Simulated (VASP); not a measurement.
# Band structure of Mo

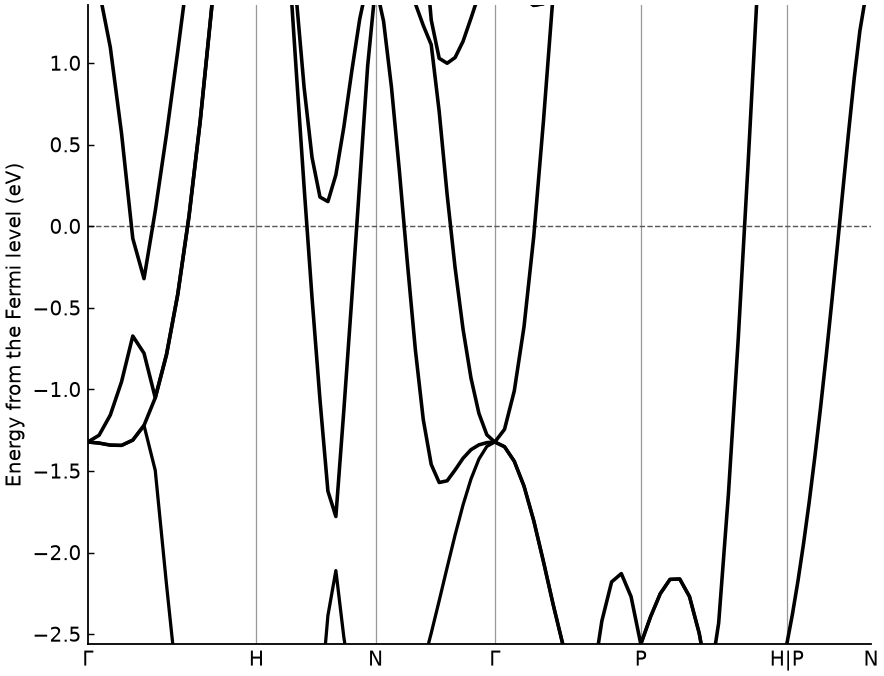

Mo in the cubic space group Im3̄m, with a = 3.188 Å. The bands below were taken from a PBE calculation by VASP (17 × 17 × 17 k-points). Zero is the Fermi level.

There is no gap: three bands pass through the Fermi level on the path. The lowest of them runs from −2.92 eV between P and Γ (about 40 % of the way from P) to 3.75 eV at H. Another, higher up, runs from −1.32 eV at Γ to 3.75 eV at H. Spin–orbit coupling isn't included.

Measured cost: 11 s on 2 MPI ranks of Intel Xeon Platinum 8488C (Sapphire Rapids), shared host (VASP, SCF and bands, PBE, Mo, 1 atom, k-mesh 17×17×17, cutoff 400 eV).
